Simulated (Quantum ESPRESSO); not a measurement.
**Rb2MnF4: parallel and opposed starts**

A self-consistent run ends on one state, which hangs on the start. Several orders of Rb2MnF4 are started in Quantum ESPRESSO and their energies compared.

Method: PBE with U = 4 eV on Mn d (ortho-atomic projectors); plane waves with GBRV 1.5 PBE potentials, no spin-orbit coupling, in Quantum ESPRESSO 7.5.

## Step 1: Starting point

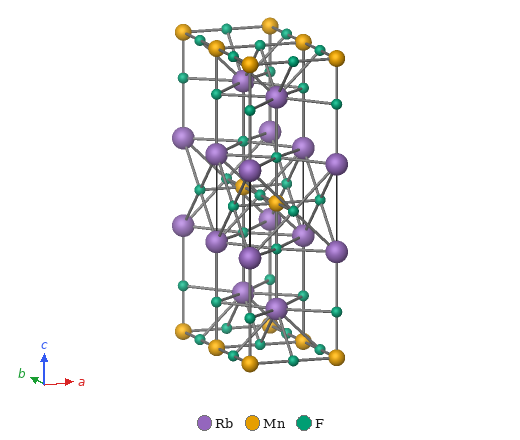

The cell as given, slightly off an axis (rubidium purple, manganese orange, fluorine teal). 1×2×1 cells are drawn. This picture shows the conventional cell, with its axes. Some periodic images of atoms are drawn too.

The cell comes from Materials Project 2023-11-01, a database of computed structures, and need not be the stable phase.

## Step 2: Start 1: ferro +

The signs are those of the starting moments on the seeded atoms, the atoms that are given a moment.

pw.in reads:

```
&CONTROL
  calculation = 'scf'
  prefix = 'pwscf'
  outdir = './tmp'
  pseudo_dir = './pseudo'
  disk_io = 'nowf'
/
&SYSTEM
  ibrav = 0
  celldm(1) = 8
  nat = 7
  ntyp = 3
  ecutwfc = 40
  ecutrho = 280
  nbnd = 44
  occupations = 'smearing'
  smearing = 'fd'
  degauss = 0.00367493
  nspin = 2
  starting_magnetization(1) = 0
  starting_magnetization(2) = 0.3
  starting_magnetization(3) = 0
/
&ELECTRONS
  conv_thr = 1.4d-08
  electron_maxstep = 150
  mixing_beta = 0.3
/
ATOMIC_SPECIES
Rb     85.4678 rb_pbe_v1.uspp.F.UPF
Mn     54.9380 mn_pbe_v1.5.uspp.F.UPF
F      18.9984 f_pbe_v1.4.uspp.F.UPF
CELL_PARAMETERS alat
  -0.4960531077143    0.4960531077143    1.6263455460061
   0.4960531077143   -0.4960531077143    1.6263455460061
   0.4960531077143    0.4960531077143   -1.6263455460061
ATOMIC_POSITIONS crystal
Rb      0.3536892100    0.3536892100    0.0000000000
Rb      0.6463107900    0.6463107900    0.0000000000
Mn      0.0000000000    0.0000000000    0.0000000000
F       0.1527466900    0.1527466900    0.0000000000
F       0.8472533100    0.8472533100    0.0000000000
F       0.5000000000    0.0000000000    0.5000000000
F       0.0000000000    0.5000000000    0.5000000000
K_POINTS automatic
8 8 8 0 0 0
HUBBARD {ortho-atomic}
U Mn-3d 4.0000
```

The run is started by

```bash
$ OMP_NUM_THREADS=1 mpirun -n 4 pw.x -nk 4 -in pw.in > pw.out
```

What it wrote:

```text
Program PWSCF v.7.5 starts

     Message from routine setup:
     using ibrav=0 with symmetry is DISCOURAGED, use correct ibrav instead

     K-points division:     npool     =       4
     Subspace diagonalization in iterative solution of the eigenvalue problem:

     G-vector sticks info
     --------------------
     sticks:   dense  smooth     PW     G-vecs:    dense   smooth      PW
     Sum        3245    1863    643                64773    28069    5783

     Using Slab Decomposition

     bravais-lattice index     =            0
     lattice parameter (alat)  =       8.0000  a.u.
     unit-cell volume          =     819.5947 (a.u.)^3
     number of atoms/cell      =            7
     number of atomic types    =            3
     number of electrons       =        61.00
     number of Kohn-Sham states=           44
     kinetic-energy cutoff     =      40.0000  Ry
     charge density cutoff     =     280.0000  Ry
     scf convergence threshold =      1.4E-08
     mixing beta               =       0.3000
     number of iterations used =            8  plain     mixing
     Exchange-correlation=  SLA  PW   PBX  PBC
                           (   1   4   3   4   0   0   0)
     Hubbard projectors: ortho-atomic
     Hubbard parameters of DFT+U (Dudarev formulation) in eV:
     U(Mn-3d) =  4.0000

     Internal variables: lda_plus_u =T, lda_plus_u_kind = 0

     Internal variables: orbital_resolved =F, hub_pot_fix =F, apply_U = F

     celldm(1)=   8.000000  celldm(2)=   0.000000  celldm(3)=   0.000000
     celldm(4)=   0.000000  celldm(5)=   0.000000  celldm(6)=   0.000000

     crystal axes: (cart. coord. in units of alat)
               a(1) = (  -0.496053   0.496053   1.626346 )
               a(2) = (   0.496053  -0.496053   1.626346 )
               a(3) = (   0.496053   0.496053  -1.626346 )

     reciprocal axes: (cart. coord. in units 2 pi/alat)
               b(1) = (  0.000000  1.007957  0.307438 )
               b(2) = (  1.007957  0.000000  0.307438 )
               b(3) = (  1.007957  1.007957  0.000000 )

     PseudoPot. # 1 for Rb read from file:
     rb_pbe_v1.uspp.F.UPF
     Pseudo is Ultrasoft + core correction, Zval =  9.0
     Generated by new atomic code, or converted to UPF format
     Using radial grid of  881 points,  6 beta functions with:
                l(1) =   0
                l(2) =   0
                l(3) =   1
                l(4) =   1
                l(5) =   2
                l(6) =   2
     Q(r) pseudized with  8 coefficients,  rinner =    1.900   1.900   1.900
                                                       1.900   1.900

     PseudoPot. # 2 for Mn read from file:
     mn_pbe_v1.5.uspp.F.UPF
     Pseudo is Ultrasoft + core correction, Zval = 15.0
     Generated by new atomic code, or converted to UPF format
     Using radial grid of  859 points,  6 beta functions with:
                l(1) =   0
                l(2) =   0
                l(3) =   1
                l(4) =   1
                l(5) =   2
                l(6) =   2
     Q(r) pseudized with  8 coefficients,  rinner =    0.950   0.950   0.950
                                                       0.950   0.950

     PseudoPot. # 3 for F  read from file:
     f_pbe_v1.4.uspp.F.UPF
     Pseudo is Ultrasoft, Zval =  7.0
     Generated by new atomic code, or converted to UPF format
     Using radial grid of  799 points,  4 beta functions with:
                l(1) =   0
                l(2) =   0
                l(3) =   1
                l(4) =   1
     Q(r) pseudized with  8 coefficients,  rinner =    0.950   0.950   0.950

     atomic species   valence    mass     pseudopotential
     Rb                9.00    85.46780     Rb( 1.00)
     Mn               15.00    54.93800     Mn( 1.00)
     F                 7.00    18.99840     F ( 1.00)

     Starting magnetic structure
     atomic species   magnetization
     Rb              0.000
     Mn              0.300
     F               0.000

     16 Sym. Ops., with inversion, found

   Cartesian axes

     site n.     atom                  positions (alat units)
         1        Rb     tau(   1) = (  -0.0000000  -0.0000000   1.1504417  )
         2        Rb     tau(   2) = (   0.0000000   0.0000000   2.1022493  )
         3        Mn     tau(   3) = (   0.0000000   0.0000000   0.0000000  )
         4        F      tau(   4) = (  -0.0000000  -0.0000000   0.4968378  )
         5        F      tau(   5) = (   0.0000000   0.0000000   2.7558533  )
         6        F      tau(   6) = (   0.0000000   0.4960531   0.0000000  )
         7        F      tau(   7) = (   0.4960531   0.0000000   0.0000000  )

     number of k points=    59  Fermi-Dirac smearing, width (Ry)=  0.0037
                       cart. coord. in units 2pi/alat
        k(    1) = (   0.0000000   0.0000000   0.0000000), wk =   0.0019531
        k(    2) = (   0.1259946   0.1259946   0.0000000), wk =   0.0078125
        k(    3) = (   0.2519891   0.2519891   0.0000000), wk =   0.0078125
        k(    4) = (   0.3779837   0.3779837   0.0000000), wk =   0.0078125
        k(    5) = (  -0.5039783  -0.5039783   0.0000000), wk =   0.0039062
        [... 54 further k-points ...]

     Dense  grid:    64773 G-vectors     FFT dimensions: (  75,  75,  75)

     Smooth grid:    28069 G-vectors     FFT dimensions: (  60,  60,  60)

     Check: negative core charge=   -0.000017
     Generating pointlists ...
     new r_m :   0.2696 (alat units)  2.1569 (a.u.) for type    1
     new r_m :   0.2046 (alat units)  1.6370 (a.u.) for type    2
     new r_m :   0.2046 (alat units)  1.6370 (a.u.) for type    3

     Initial potential from superposition of free atoms

     starting charge      59.4889, renormalised to      61.0000

     negative rho (up, down):  7.369E-02 7.372E-02

     STARTING HUBBARD OCCUPATIONS:

     =================== HUBBARD OCCUPATIONS ===================
     ------------------------ ATOM    3 ------------------------
     Tr[ns(  3)] (up, down, total) =   5.00000  0.00000  5.00000
     Atomic magnetic moment for atom   3 =   5.00000
     [... lines left out ...]
     Number of occupied Hubbard levels =    5.0000

     Atomic wfc used for Hubbard projectors are orthogonalized

     Starting wfcs are   49 randomized atomic wfcs

     Self-consistent Calculation

     iteration #  1     ecut=    40.00 Ry     beta= 0.30
     Davidson diagonalization with overlap
     ethr =  1.00E-02,  avg # of iterations =  2.9

     =================== HUBBARD OCCUPATIONS ===================
     ------------------------ ATOM    3 ------------------------
     Tr[ns(  3)] (up, down, total) =   4.94105  0.13663  5.07768
     Atomic magnetic moment for atom   3 =   4.80441
     [... lines left out ...]
     Number of occupied Hubbard levels =    5.0777

     Threshold (ethr) on eigenvalues was too large:
     Diagonalizing with lowered threshold

     Davidson diagonalization with overlap
     ethr =  8.91E-04,  avg # of iterations =  1.4

     negative rho (up, down):  7.268E-02 7.269E-02

     total energy              =    -512.58416922 Ry
     estimated scf accuracy    <       0.55412541 Ry

     total magnetization       =     5.00 Bohr mag/cell
     absolute magnetization    =     5.00 Bohr mag/cell

     iteration #  2     ecut=    40.00 Ry     beta= 0.30
     Davidson diagonalization with overlap
     ethr =  9.08E-04,  avg # of iterations =  2.0

     negative rho (up, down):  7.235E-02 7.235E-02

     total energy              =    -512.64540420 Ry
     estimated scf accuracy    <       0.07009636 Ry

     total magnetization       =     5.00 Bohr mag/cell
     absolute magnetization    =     5.00 Bohr mag/cell

     iteration #  3     ecut=    40.00 Ry     beta= 0.30
     Davidson diagonalization with overlap
     ethr =  1.15E-04,  avg # of iterations =  4.4

     negative rho (up, down):  7.244E-02 7.256E-02

     total energy              =    -512.65177171 Ry
     estimated scf accuracy    <       0.02113811 Ry

     total magnetization       =     5.00 Bohr mag/cell
     absolute magnetization    =     5.00 Bohr mag/cell

     [... further iterations left out ...]

     iteration #  8     ecut=    40.00 Ry     beta= 0.30
     Davidson diagonalization with overlap
     ethr =  4.10E-09,  avg # of iterations =  2.2

     negative rho (up, down):  7.254E-02 7.295E-02

     total energy              =    -512.65421092 Ry
     estimated scf accuracy    <       0.00000120 Ry

     total magnetization       =     5.00 Bohr mag/cell
     absolute magnetization    =     5.01 Bohr mag/cell

     iteration #  9     ecut=    40.00 Ry     beta= 0.30
     Davidson diagonalization with overlap
     ethr =  1.97E-09,  avg # of iterations =  2.1

     negative rho (up, down):  7.254E-02 7.295E-02

     total energy              =    -512.65421125 Ry
     estimated scf accuracy    <       0.00000006 Ry

     total magnetization       =     5.00 Bohr mag/cell
     absolute magnetization    =     5.01 Bohr mag/cell

     iteration # 10     ecut=    40.00 Ry     beta= 0.30
     Davidson diagonalization with overlap
     ethr =  1.02E-10,  avg # of iterations =  2.2

     negative rho (up, down):  7.254E-02 7.295E-02

     total energy              =    -512.65421131 Ry
     estimated scf accuracy    <       0.00000002 Ry

     total magnetization       =     5.00 Bohr mag/cell
     absolute magnetization    =     5.01 Bohr mag/cell

     iteration # 11     ecut=    40.00 Ry     beta= 0.30
     Davidson diagonalization with overlap
     ethr =  3.29E-11,  avg # of iterations =  2.0

     negative rho (up, down):  7.255E-02 7.295E-02

     Magnetic moment per site  (integrated on atomic sphere of radius R)
     atom   1 (R=0.270)  charge=  7.0141  magn=  0.0010
     atom   2 (R=0.270)  charge=  7.0141  magn=  0.0010
     atom   3 (R=0.205)  charge= 12.3448  magn=  4.2254
     atom   4 (R=0.205)  charge=  6.6729  magn=  0.0298
     atom   5 (R=0.205)  charge=  6.6729  magn=  0.0298
     atom   6 (R=0.205)  charge=  6.7109  magn=  0.0547
     atom   7 (R=0.205)  charge=  6.7109  magn=  0.0547

     End of self-consistent calculation

     =================== HUBBARD OCCUPATIONS ===================
     ------------------------ ATOM    3 ------------------------
     Tr[ns(  3)] (up, down, total) =   4.98331  0.21603  5.19934
     Atomic magnetic moment for atom   3 =   4.76728
     [... lines left out ...]
     Number of occupied Hubbard levels =    5.1993

     Number of k-points >= 100: set verbosity='high' to print the bands.

     the Fermi energy is     7.3892 ev

!    total energy              =    -512.65421135 Ry
     estimated scf accuracy    <          4.8E-09 Ry
     smearing contrib. (-TS)   =      -0.00000000 Ry
     internal energy E=F+TS    =    -512.65421135 Ry

     The total energy is F=E-TS. E is the sum of the following terms:
     one-electron contribution =    -342.72675796 Ry
     hartree contribution      =     200.66277066 Ry
     xc contribution           =     -90.88331277 Ry
     ewald contribution        =    -279.73930192 Ry
     Hubbard energy            =       0.03239064 Ry

     total magnetization       =     5.00 Bohr mag/cell
     absolute magnetization    =     5.01 Bohr mag/cell

     convergence has been achieved in  11 iterations

=------------------------------------------------------------------------------=
   JOB DONE.
=------------------------------------------------------------------------------=
```

Elapsed: 3.2 min, on 4 MPI ranks of Intel Xeon 6975P-C (Granite Rapids), shared host; peak memory 1.1 GiB.

Spin moment in the atom's sphere by atom:

```tsv
atom	spin moment in the atom's sphere (μB)
Rb1	0.00
Rb2	0.00
Mn3	4.23
F4	0.03
F5	0.03
F6	0.05
F7	0.05
```

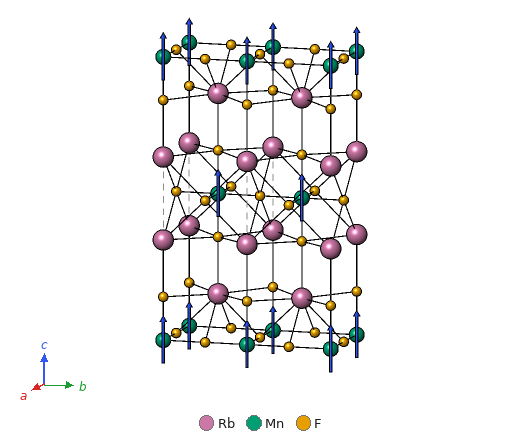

Spin moment in the atom's sphere as arrows, the longest 4.23 μB. Up and down stand for the sign. Arrows give size and sign along the axis of quantisation, drawn up and down the page. 1×2×1 conventional cells are drawn. Some periodic images of atoms are drawn too.

Numbers from this step:

* smearing term TS: 8.54e-15 eV
* magnetization: 5 μB
* absolute magnetization: 5.011 μB
* final state: ferromagnetic

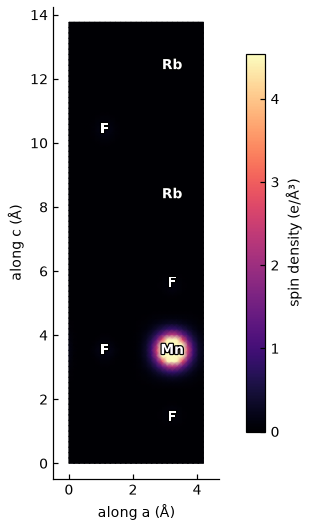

Spin density in the ac plane of the conventional cell at fractional y = 0.000, with atoms of Rb and Mn and F within 0.2 Å of it. The map starts off the cell's origin, so that atoms lie inside it.

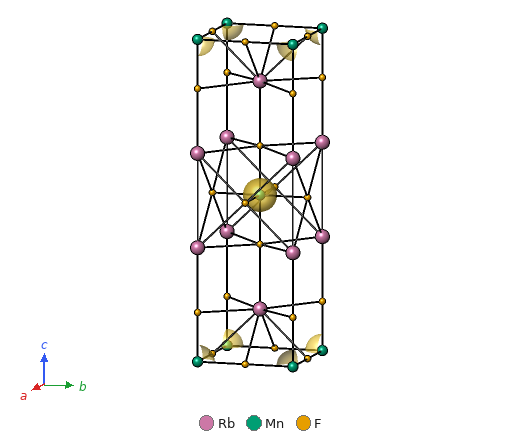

Surface of spin density = 0.68 e/Å³, which holds about 70 % of the integral of its size.

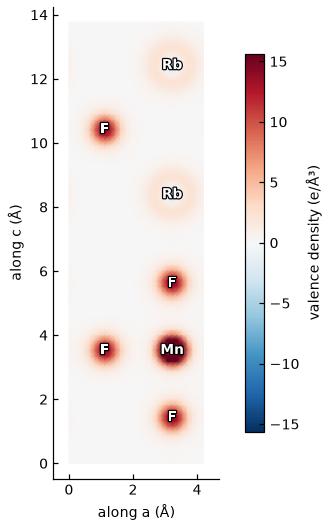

Valence density in the ac plane of the conventional cell at fractional y = 0.000, with atoms of Rb and Mn and F within 0.2 Å of it. It is the smooth field of the valence electrons, not physical close to the nuclei. The map starts off the cell's origin, so that atoms lie inside it.

(Continued in part 2 of 3.)

[Logs and program files are shortened in this print: banners, set-up blocks, solver, clock and traceback lines can be left out without a mark of their own.]

[Logs are printed without paths, hosts, clocks, repeated set-up lines and the standing remarks that a program may print on its own settings, such as how far it seeks lower states.]

[Hosts, paths, dates, database ids (printed as entryN), source tags and the programs' standing remarks are cut or masked in the printed files.]

[Where a cell is said to come from a database of computed structures, the database is the Materials Project.]
